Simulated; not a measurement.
**Predicting a coupling of Sr2CrSbO6 from a short series in U**

One exchange coupling of Sr2CrSbO6 was computed for several values of U. Fit a simple law to all rows but one, and predict the row left out.

Calculated with an electronic-structure code; LDA with U = 3.5 eV on Cr d; plane-wave spin-polarised DFT, collinear, default PAW files, exchange couplings from one run's states.

### Step 1. The starting structure

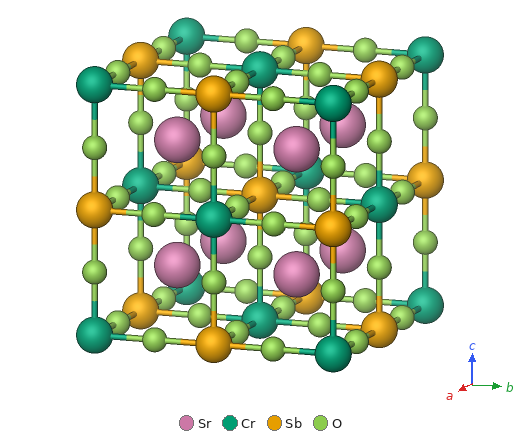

Start, viewed slightly off an axis; strontium pink, chromium teal, antimony orange, oxygen green. This picture shows the conventional cell, with its axes. Some periodic images of atoms are drawn too.

### Step 2. The reference run

input.yaml

```yaml
crystal:
  lattice:
    - [0.0, 3.9988962, 3.9988962]
    - [3.9988962, 0.0, 3.9988962]
    - [3.9988962, 3.9988962, 0.0]
  atoms:
    - { symbol: Sr, position: [0.25, 0.25, 0.25] }
    - { symbol: Sr, position: [0.75, 0.75, 0.75] }
    - { symbol: Cr, position: [0.0, 0.0, 0.0], spin: 2.5 }
    - { symbol: Sb, position: [0.5, 0.5, 0.5] }
    - { symbol: O, position: [0.74843302, 0.25156698, 0.25156698] }
    - { symbol: O, position: [0.25156698, 0.74843302, 0.74843302] }
    - { symbol: O, position: [0.25156698, 0.74843302, 0.25156698] }
    - { symbol: O, position: [0.74843302, 0.25156698, 0.74843302] }
    - { symbol: O, position: [0.25156698, 0.25156698, 0.74843302] }
    - { symbol: O, position: [0.74843302, 0.74843302, 0.25156698] }
magnetization:
  spin_polarized: true
kpoints:
  mp_grid: { grid: [6, 6, 6] }
  band_path:
    path:
      - [0.0, 0.0, 0.0]
      - [0.5, 0.0, 0.5]
      - [0.625, 0.25, 0.625]
      - [0.375, 0.375, 0.75]
      - [0.0, 0.0, 0.0]
      - [0.5, 0.5, 0.5]
      - [0.5, 0.25, 0.75]
    npoints: 11
hamiltonian:
  xc: lda
  hubbard:
    sites: [{ species: Cr, l: d, u_eff: 3.5, starting_ns: occupation_matrices }]
    projectors: ortho-atomic
scf:
  occupations: { method: fermi_dirac, width: 0.05 }
  lower_state_search: "off"
output:
  write_bands: true
  eigenstates:
    nscf_kmesh: { grid: [6, 6, 6] }
    top_band: c86
    exchange_couplings: { magnetic: [{ species: Cr }] }
checkpoint:
  read: ground.run
```

Run with:

```console
$ dft run input.yaml --threads 4 --pin off --max-ram 15360MiB --backend cpu --events-out ev --progress --plain --runs-dir out
```

Numbers of over 12 decimals in the logs are rounded to 6 here.

The log of the run:

```text
[...]
k-point 0 ↑: bands = [... 39 lower, 8.6758, 8.6758, 9.2599, 9.2599, 9.2599, 12.3049, 13.0357, 13.0357, ... 7 higher]
  k-point 1 ↑: bands = [... 39 lower, 8.8891, 8.8891, 9.0479, 9.0479, 9.1752, 12.7520, 12.8024, 12.8024, ... 7 higher]
  k-point 2 ↑: bands = [... 39 lower, 8.7199, 8.7758, 8.9577, 9.0416, 9.0416, 12.4346, 12.4346, 13.5509, ... 7 higher]
  k-point 15 ↓: bands = [... 39 lower, 8.3465, 8.9834, 12.2624, 13.5178, 13.7397, 13.8859, 14.4760, 16.3080, ... 7 higher]
Occupation matrices written to <dir>
[key lines of the parts left out:]
SCF converged after 11 iterations
Magnetization: 3.0000 μB (44.0000 up, 41.0000 down)
Free energy (F): -19884.685980 eV
Fermi energy:    10.119342 eV
```

Elapsed: 73 s, on 4 threads of Arm Neoverse V2, shared host; peak memory 1.7 GiB; 4.8 min of CPU time.

The state is ferromagnetic, the couplings are taken by the formula for constrained moments, and E = −Σ J_ij e_i·e_j over ordered pairs of unit vectors. The series follows the Cr–Cr pairs at 5.66 Å that are the strongest in this run. The other runs read the same saved state with another U_eff and converge it again.

### Step 3. The series

| U (eV) | J (meV) | mean-field temperature (K) | largest moment (μB) | cheapest rotation on the mesh | gap |
| --- | --- | --- | --- | --- | --- |
| 1.75 | -0.6411 | 19.2 | 2.40 | negative | open |
| 2.62 | -0.6031 | 17.9 | 2.43 | negative | open |
| 3.5 | -0.5614 | 16.7 | 2.45 | negative | open |
| 4.38 | ? | ? | ? | ? | ? |
| 5.25 | -0.5157 | 15.4 | 2.49 | negative | open |

The cheapest rotation is the lowest energy of a small turn of the moments; a negative one marks a state that is not the lowest by its couplings. Wanted: J at U = 4.38 eV.

### Step 4. The fit

As a first guess: antiferromagnetic exchange by virtual hops, direct or through an anion, goes as t²/(U + Δ) in its simplest form, with a hopping t and an offset Δ that U does not change. Then 1/|J| is a straight line in U: 1/|J| = a + b U.

| x = U | y = 1/\|J\| | x − x̄ | y − ȳ | fit |
| --- | --- | --- | --- | --- |
| 1.75 | 1.560 | -1.53 | -0.175 | 1.568 |
| 2.62 | 1.658 | -0.660 | -0.0765 | 1.663 |
| 3.5 | 1.781 | 0.220 | 0.0467 | 1.759 |
| 5.25 | 1.939 | 1.97 | 0.205 | 1.949 |

With x̄ = 3.280 and ȳ = 1.735, least squares gives b = Σ(x − x̄)(y − ȳ)/Σ(x − x̄)² = 0.1090 and a = ȳ − b x̄ = 1.377. At x = 4.38 the line gives y = 1.854, so J = -0.539 meV.

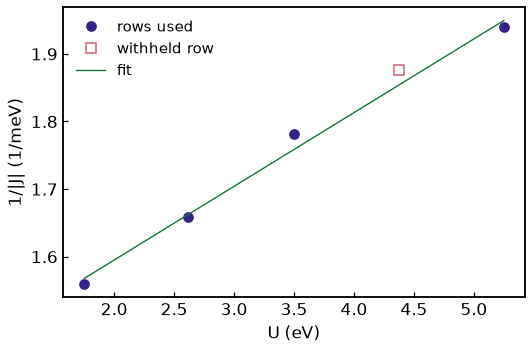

The straight-line fit, with the withheld run beside it.

### Step 5. Results

* J predicted by the fit: -0.539 meV
* J of the withheld run: -0.533 meV
* mean-field temperature of the withheld run: 15.9 K
* largest moment of the withheld run: 2.47 μB
* its cheapest rotation and gap: negative, open

The fit predicts -0.539 meV, and the withheld run gave -0.533 meV: a miss of 1.2 %. The line holds the rows used within 2 % of J. The ratio a/b = 13 eV is the offset Δ of this form, an effective number. In 5 of the 5 runs the program gave no Tyablikov temperature (state not lowest). In every row the state is not the lowest by its own couplings, so another order may lie lower. Where the cheapest rotation is negative the state is not the lowest by its own couplings, or nearly so, and the mean-field temperature can be that of another order; the fit is made on J alone.

To bear in mind: Temperatures are mean-field values for classical spins, which lie above the model's own transition. The cell is a computed entry of a database, at its computed volume; whether it is the phase that this substance takes at low temperature was not checked, so the results belong to this structure alone. The program's own search for lower states was off in the run that this rests on.

[Logs and program files are shortened in this print: banners, set-up blocks, solver, clock and traceback lines can be left out without a mark of their own.]

[Logs are printed without paths, hosts, clocks, repeated set-up lines and the standing remarks that a program may print on its own settings, such as how far it seeks lower states.]

[Hosts, paths, dates, database ids (printed as entryN), source tags and the programs' standing remarks are cut or masked in the printed files.]

[Where a cell is said to come from a database of computed structures, the database is the Materials Project.]
